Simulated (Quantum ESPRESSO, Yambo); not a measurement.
# Excitons of CuI (Marshite) on ever denser meshes, part 4 of 4

Aim: the absorption spectrum of CuI (Marshite) with electron-hole interaction, and what each part of the kernel does.

Quantum ESPRESSO 7.5 and Yambo 5.3.0; PBE and many-body steps on it, plane waves. Known limits of the many-body steps: not at the basis limit; d shell near the gap, gap tends to lie low; no spin-orbit coupling; bindings not settled in the k mesh.

So far. Step 17 (Empty states on the mesh, 10×10×10 mesh, 35 bands): On this mesh the gap is 1.096 eV. Step 19 (k mesh (10×10×10)): The lowest state lies at 1.491 eV, 0.156 eV under the direct gap.

The database entry behind the starting cell differs from later determinations by our own check (about 0.15 % long (mineral sample)), so it need not match the best structure at ambient conditions.

In doubt: a PseudoDojo file used here is known to give poor structures and forces, which bears on pressures, cells, forces and phonons.

### 20. Triplet (no exchange term)

Level of this step: Bethe-Salpeter equation on PBE with a scissors shift, plane waves, norm-conserving pseudopotentials (Yambo).

The input, bse13.in:

```
optics
bss
bse
em1s
dipoles
rim_cut
RandQpts= 1000000
RandGvec= 1 RL
Chimod= "HARTREE"
BSKmod= "SEX"
BSEmod= "resonant"
BSSmod= "d"
BSENGexx= 1 RL
BSENGBlk= 4 Ry
% BSEQptR
 1 | 1 |
%
% BSEBands
 20 | 23 |
%
% BEnRange
 0 | 4 | eV
%
% BDmRange
 0.1 | 0.1 | eV
%
BEnSteps= 81
% BLongDir
 1 | 0 | 0 |
%
% BndsRnXs
 14 | 35 |
%
NGsBlkXs= 4 Ry
% LongDrXs
 1 | 1 | 1 |
%
% KfnQP_E
 0.55 | 1.0 | 1.0 |
%
WRbsWF
FFTGvecs= 38 Ry
```

Command:

```bash
$ OMP_NUM_THREADS=1 mpirun -n 8 yambo -F bse13.in -J bse13,bse12_W -C bse13 > bse13.log
```

The program printed:

```text
 Yambo, version 5.3.0

 [02] CORE Variables Setup
 =========================

  [... cell, symmetries and grids as in the set-up ...]

  [02.05] Energies & Occupations
  ==============================

  [X] === General ===
  [X] Electronic Temperature                        :  0.000000  0.000000 [eV K]
  [X] Bosonic    Temperature                        :  0.000000  0.000000 [eV K]
  [X] Finite Temperature mode                       : no
  [X] El. density                                   :  0.78968E+24 [cm-3]
[...]
=========================================

  [WARNING] [r,Vnl^pseudo] included in position and velocity dipoles.

  [WARNING] In case H contains other non local terms, these are neglected

 [07] Static Dielectric Matrix
 =============================

    [08.01.05.02] Main kernel loop
    ==============================

    [08.01.05.03] Wave-Function Phases
    ==================================

    [BSE] WF phases found       :  46.39849 [o/o]

   [08.01.06] BSE solver(s) @q1
   ============================

   [SLK-Digonalization]  Pools        :  2
   [SLK-Digonalization]  BLACS grid   :  2  2

   [08.01.07] Diago Solver @q1
   ===========================

 [11] Game Over & Game summary
```

The lowest triplet lies at 1.489 eV; without spin-orbit coupling triplets are dark, so no spectrum is read.

### 21. Empty states on the mesh, 12×12×12 mesh, 35 bands

This step: Quantum ESPRESSO 7.5; DFT, PBE, plane waves, norm-conserving pseudopotentials.

The input, pw.in:

```
&control
  calculation = 'nscf'
  prefix = 'x'
  outdir = 'o'
  pseudo_dir = 'pseudo'
/
&system
  ibrav = 0
  nat = 2
  ntyp = 2
  ecutwfc = 84.0
  nbnd = 35
  force_symmorphic = .true.
/
&electrons
  conv_thr = 1e-9
  electron_maxstep = 80
  diago_full_acc = .true.
  diago_thr_init = 5e-6
/
ATOMIC_SPECIES
  Cu 63.546 Cu.upf
  I 126.9 I.upf
CELL_PARAMETERS angstrom
  0.0000000000 3.0315000000 3.0315000000
  3.0315000000 -0.0000000000 3.0315000000
  3.0315000000 3.0315000000 0.0000000000
ATOMIC_POSITIONS crystal
  Cu 0.2500000000 0.2500000000 0.2500000000
  I 0.0000000000 0.0000000000 0.0000000000
K_POINTS automatic
  12 12 12 0 0 0
```

Command:

```bash
$ OMP_NUM_THREADS=1 mpirun -n 8 pw.x -nk 4 -in pw.in > pw.out
```

The program printed:

```text
[banner, memory and clock lines left out]
Program PWSCF v.7.5 starts

     Atomic positions and unit cell read from directory:
     o/x.save/

     Message from routine setup:
     using ibrav=0 with symmetry is DISCOURAGED, use correct ibrav instead

     bravais-lattice index     =            0
     lattice parameter (alat)  =       8.1016  a.u.
     unit-cell volume          =     376.0099 (a.u.)^3
     number of atoms/cell      =            2
     number of atomic types    =            2
     number of electrons       =        44.00
[...]
-167.0560-113.9829-113.9829-113.9828-102.3482 -59.7749 -59.7749 -59.7749
[...]
23.5089  28.6725  28.6725

          k = 0.1179 0.1179-0.1179 (  4870 PWs)   bands (ev):

  -167.0560-113.9828-113.9828-113.9828-102.3482 -59.7748 -59.7748 -59.7748
[...]
5.5089   7.3098   7.3098   8.2966   8.9664   8.9664  11.1872  14.0221
    14.3750  14.3750  17.9718  17.9718  18.2500  19.6797  21.8504  21.8504
    24.7802  27.3704  27.3704

          k = 0.1768 0.1768-0.1768 (  4873 PWs)   bands (ev):

     [... further k-points ...]

     highest occupied, lowest unoccupied level (ev):     9.1591   10.2556

     XML data file, pseudopotentials, collected wavefunctions
```

Elapsed: 8.3 s, on 8 MPI ranks; peak memory 0.43 GiB; 65 s of CPU time.

This step gave:

```
gap                                                           : 1.096 eV
k of the valence top                                          : 0, 0, 0
k of the conduction bottom                                    : 0, 0, 0
least direct gap                                              : 1.096 eV
k points computed                                             : 72
lowest point of the top converged band, above the valence top : 15.57 eV
```

On this mesh the gap is 1.096 eV.

### 22. Conversion and set-up

This step: Yambo 5.3.0; conversion and set-up on PBE, plane waves, norm-conserving pseudopotentials.

Command:

```bash
$ (cd o/x.save; p2y > p2y.log; mv SAVE ../..); yambo > setup.log
```

The program printed:

```text
 Yambo, version 5.3.0

 [02] CORE Variables Setup
 =========================

  [02.01] Unit cells
  ==================

  Cell kind             :  FCC
  Atoms in the cell     :  Cu  I
  number of Cu atoms    :  1
  number of I  atoms    :  1

  List of atomic masses
  Mass of Cu    :  63.54600
  Mass of I     :  126.9000

  List of atomic coordinates    : [cc]
  Cu1       :  2.864352  2.864352  2.864352  order 1
  I1       :  0.000000  0.000000  0.000000  order 2

  Alat factors          :  5.728705  5.728705  5.728705 [a.u.]
  Direct lattice volume :  376.0099 [a.u.]
[...]
Q [ 2]         [rlu]: -0.29962E-17 -0.29962E-17  0.83333E-01
 Q [ 3]         [rlu]:  0.54360E-17  0.54360E-17  0.16667
[...]
Q [ 8]         [rlu]: -0.12074E-17  0.83333E-01  0.83333E-01
 Q [ 9]         [rlu]: -0.29962E-17  0.83333E-01  0.16667
 Q [10]         [rlu]: -0.84418E-17  0.83333E-01  0.25000
     [... 38 further rows ...]
 Q [49]         [rlu]:  0.083333  0.250000  0.333333
 Q [50]         [rlu]:  0.083333  0.250000  0.416667

 Remaining 22 points informations can be written running with -fatlog

  [03.01] X indexes
  =================

   [03.01.01] Sigma indexes
   ========================

 [06] Game Over & Game summary
```

### 23. k mesh (12×12×12)

This step: Bethe-Salpeter equation on PBE with a scissors shift, plane waves, norm-conserving pseudopotentials.

bse15.in, as its differences from bse13.in of step 20:

```diff
@@ -12,3 +12,3 @@
 BSSmod= "d"
-BSENGexx= 1 RL
+BSENGexx= 20 Ry
 BSENGBlk= 4 Ry
```

Command:

```bash
$ OMP_NUM_THREADS=1 mpirun -n 8 yambo -F bse15.in -J bse15 -C bse15 > bse15.log
```

The program printed:

```text
 Yambo, version 5.3.0

 [02] CORE Variables Setup
 =========================

  [... cell, symmetries and grids as in the set-up ...]

  [02.05] Energies & Occupations
  ==============================

  [X] === General ===
  [X] Electronic Temperature                        :  0.000000  0.000000 [eV K]
  [X] Bosonic    Temperature                        :  0.000000  0.000000 [eV K]
  [X] Finite Temperature mode                       : no
  [X] El. density                                   :  0.78968E+24 [cm-3]
[...]
==========================================================

   [BSE] Exchange components :   561
   [BSE] Correlation components :    65   385

    [08.01.05.01] Screened interaction header I/O
    =============================================

    [08.01.05.02] Main kernel loop
    ==============================

    [08.01.05.03] Wave-Function Phases
    ==================================

    [BSE] WF phases found       :  51.38166 [o/o]

   [08.01.06] BSE solver(s) @q1
   ============================

   [SLK-Digonalization]  Pools        :  2
   [SLK-Digonalization]  BLACS grid   :  2  2

   [08.01.07] Diago Solver @q1
   ===========================

 [11] Game Over & Game summary
```

Numbers from this step:

```yaml
transitions_in_the_window: 5184
direct_gap_of_the_transition_levels: 1.646 eV
lowest_state: 1.515 eV
first_strong_exciton_over_a_fiftieth_of_the_strongest_listed: 1.515 eV
binding_of_the_lowest_state_below_the_direct_gap: 0.1319 eV
coulomb_term_of_one_mesh_cell: 0.1466 eV
```

The binding is 0.90 times the screened Coulomb term of one mesh cell (0.15 eV), so it is not shown settled.

The lowest state lies at 1.515 eV, 0.132 eV under the direct gap.

### 24. Triplet (no exchange term)

bse16.in, as its differences from bse15.in of step 23:

```diff
@@ -12,3 +12,3 @@
 BSSmod= "d"
-BSENGexx= 20 Ry
+BSENGexx= 1 RL
 BSENGBlk= 4 Ry
```

Command:

```bash
$ OMP_NUM_THREADS=1 mpirun -n 8 yambo -F bse16.in -J bse16,bse15_W -C bse16 > bse16.log
```

The program printed:

```text
 Yambo, version 5.3.0

 [02] CORE Variables Setup
 =========================

  [... cell, symmetries and grids as in the set-up ...]

  [02.05] Energies & Occupations
  ==============================

  [X] === General ===
  [X] Electronic Temperature                        :  0.000000  0.000000 [eV K]
  [X] Bosonic    Temperature                        :  0.000000  0.000000 [eV K]
  [X] Finite Temperature mode                       : no
  [X] El. density                                   :  0.78968E+24 [cm-3]
[...]
=========================================

  [WARNING] [r,Vnl^pseudo] included in position and velocity dipoles.

  [WARNING] In case H contains other non local terms, these are neglected

 [07] Static Dielectric Matrix
 =============================

    [08.01.05.02] Main kernel loop
    ==============================

    [08.01.05.03] Wave-Function Phases
    ==================================

    [BSE] WF phases found       :  51.38166 [o/o]

   [08.01.06] BSE solver(s) @q1
   ============================

   [SLK-Digonalization]  Pools        :  2
   [SLK-Digonalization]  BLACS grid   :  2  2

   [08.01.07] Diago Solver @q1
   ===========================

 [11] Game Over & Game summary
```

The lowest triplet lies at 1.513 eV; without spin-orbit coupling triplets are dark, so no spectrum is read.

### 25. Spectrum in a wider window

The input, bse17.in:

```
optics
bss
bse
em1s
dipoles
rim_cut
RandQpts= 1000000
RandGvec= 1 RL
Chimod= "HARTREE"
BSKmod= "SEX"
BSEmod= "resonant"
BSSmod= "h"
BSENGexx= 20 Ry
BSENGBlk= 4 Ry
% BSEQptR
 1 | 1 |
%
% BSEBands
 20 | 26 |
%
% BEnRange
 0 | 7 | eV
%
% BDmRange
 0.1 | 0.1 | eV
%
BEnSteps= 141
% BLongDir
 1 | 0 | 0 |
%
% BndsRnXs
 14 | 35 |
%
NGsBlkXs= 4 Ry
% LongDrXs
 1 | 1 | 1 |
%
% KfnQP_E
 0.55 | 1.0 | 1.0 |
%
BSHayTrs= -0.02
FFTGvecs= 38 Ry
```

Command:

```bash
$ OMP_NUM_THREADS=1 mpirun -n 8 yambo -F bse17.in -J bse17,bse15_W -C bse17 > bse17.log
```

The program printed:

```text
 Yambo, version 5.3.0

 [02] CORE Variables Setup
 =========================

  [... cell, symmetries and grids as in the set-up ...]

  [02.05] Energies & Occupations
  ==============================

  [X] === General ===
  [X] Electronic Temperature                        :  0.000000  0.000000 [eV K]
  [X] Bosonic    Temperature                        :  0.000000  0.000000 [eV K]
  [X] Finite Temperature mode                       : no
  [X] El. density                                   :  0.78968E+24 [cm-3]
[...]
============================

   [08.01.07] Haydock Solver in the optics basis @q1 using the hermitian scheme
   ============================================================================

   Accuracy (requested)      : -0.020000 [o/o]

   [WARNING] [EPS_extend] Possible inaccuracy in the EPS prolungation

   [WARNING] [EPS_extend] Possible inaccuracy in the EPS prolungation

   [WARNING] [EPS_extend] Possible inaccuracy in the EPS prolungation

[...]
[WARNING] [EPS_extend] Possible inaccuracy in the EPS prolungation

   [WARNING] [EPS_extend] Possible inaccuracy in the EPS prolungation
   Iterations                :  115

 [11] Game Over & Game summary
```

This step gave:

```
transitions in the window           : 20736
direct gap of the transition levels : 1.646 eV
```

The program warns that the window of bands cuts a degenerate level, which breaks the symmetry of states and spectrum.

### 26. The runs together

```csv
run,mesh,transitions,broadening (eV),direct gap (eV),lowest state (eV),binding (eV),mesh cell's term (eV),tallest peak (eV),height
excitons,4×4×4,192,0.1,1.646,1.394,0.252,0.282,2.75,22.3
triplet (no exchange term),4×4×4,192,0.1,1.646,1.381,0.265,0.282,-,-
k mesh (6×6×6),6×6×6,648,0.1,1.646,1.416,0.231,0.260,2.45,10.1
triplet (no exchange term),6×6×6,648,0.1,1.646,1.411,0.235,0.260,-,-
k mesh (8×8×8),8×8×8,1536,0.1,1.646,1.457,0.189,0.212,2.90,7.66
triplet (no exchange term),8×8×8,1536,0.1,1.646,1.455,0.191,0.212,-,-
k mesh (10×10×10),10×10×10,3000,0.1,1.646,1.491,0.156,0.174,3.05,6.83
triplet (no exchange term),10×10×10,3000,0.1,1.646,1.489,0.157,0.174,-,-
k mesh (12×12×12),12×12×12,5184,0.1,1.646,1.515,0.132,0.147,3.10,5.55
triplet (no exchange term),12×12×12,5184,0.1,1.646,1.513,0.133,0.147,-,-
spectrum in a wider window,12×12×12,20736,0.1,1.646,-,-,-,4.40,10.6
```

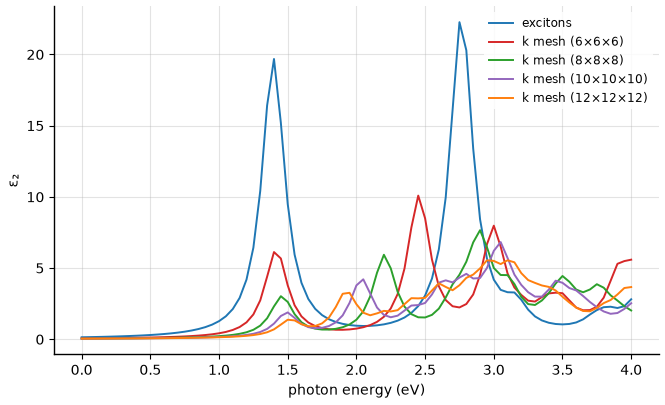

The spectra of the runs.

### 27. What came out

| Property | Result |
| --- | --- |
| excitons | lowest state 1.394 eV (not settled in the k mesh) |
| triplet (no exchange term) | lowest state 1.381 eV (not settled in the k mesh) |
| k mesh (6×6×6) | lowest state 1.416 eV (not settled in the k mesh) |
| triplet (no exchange term) | lowest state 1.411 eV (not settled in the k mesh) |
| k mesh (8×8×8) | lowest state 1.457 eV (not settled in the k mesh) |
| triplet (no exchange term) | lowest state 1.455 eV (not settled in the k mesh) |
| k mesh (10×10×10) | lowest state 1.491 eV (not settled in the k mesh) |
| triplet (no exchange term) | lowest state 1.489 eV (not settled in the k mesh) |
| k mesh (12×12×12) | lowest state 1.515 eV (not settled in the k mesh) |
| triplet (no exchange term) | lowest state 1.513 eV (not settled in the k mesh) |

**Reading.** On the 4×4×4 mesh the lowest exciton lies at 1.394 eV, 0.252 eV below the direct gap; one cell of the mesh carries a screened Coulomb term of 0.28 eV, so this binding is not shown settled. Between the two densest meshes the binding falls by 0.86 of the fall in the mesh cell's term (the screened Coulomb energy of a charge repeated on the supercell that the mesh stands for). The binding is still 0.9 times that term, so the mesh does not resolve the exciton and no limit can be drawn. Triplet (no exchange term), against «excitons (4×4×4)»: the lowest state moves by −0.013 eV (keys changed: BSENGexx). Triplets are dark. k mesh (6×6×6), against «excitons (4×4×4)»: the lowest state moves by +0.022 eV. Triplet (no exchange term), against «k mesh (6×6×6)»: the lowest state stays within 0.01 eV (keys changed: BSENGexx). Triplets are dark. k mesh (8×8×8), against «k mesh (6×6×6)»: the lowest state moves by +0.041 eV. Triplet (no exchange term), against «k mesh (8×8×8)»: the lowest state stays within 0.01 eV (keys changed: BSENGexx). Triplets are dark. k mesh (10×10×10), against «k mesh (8×8×8)»: the lowest state moves by +0.033 eV. Triplet (no exchange term), against «k mesh (10×10×10)»: the lowest state stays within 0.01 eV (keys changed: BSENGexx). Triplets are dark. k mesh (12×12×12), against «k mesh (10×10×10)»: the lowest state moves by +0.024 eV. Triplet (no exchange term), against «k mesh (12×12×12)»: the lowest state stays within 0.01 eV (keys changed: BSENGexx). Triplets are dark. Lines within a few meV of each other can be one level split by numerical noise, or distinct levels. Screening is static and electronic alone, and only transitions inside the band window count. A d shell, filled or nearly so, lies near the gap. One-shot GW converges very slowly in bands there, not always from below, and on a semilocal start the gap tends to come out low; starts rich in exact exchange can overshoot instead. The many-body steps are scalar-relativistic: spin-orbit coupling is not in them.

[Paths, hosts, dates, memory and timing lines, banners, echoed tables and standing remarks are left out of the program output.]

[Logs are printed without paths, hosts, clocks, repeated set-up lines and the standing remarks that a program may print on its own settings, such as how far it seeks lower states.]

[Runs of the session that timed out or met a known fault of the program may be left out.]

[Hosts, paths, dates, database ids (printed as entryN), source tags and the programs' standing remarks are cut or masked in the printed files.]
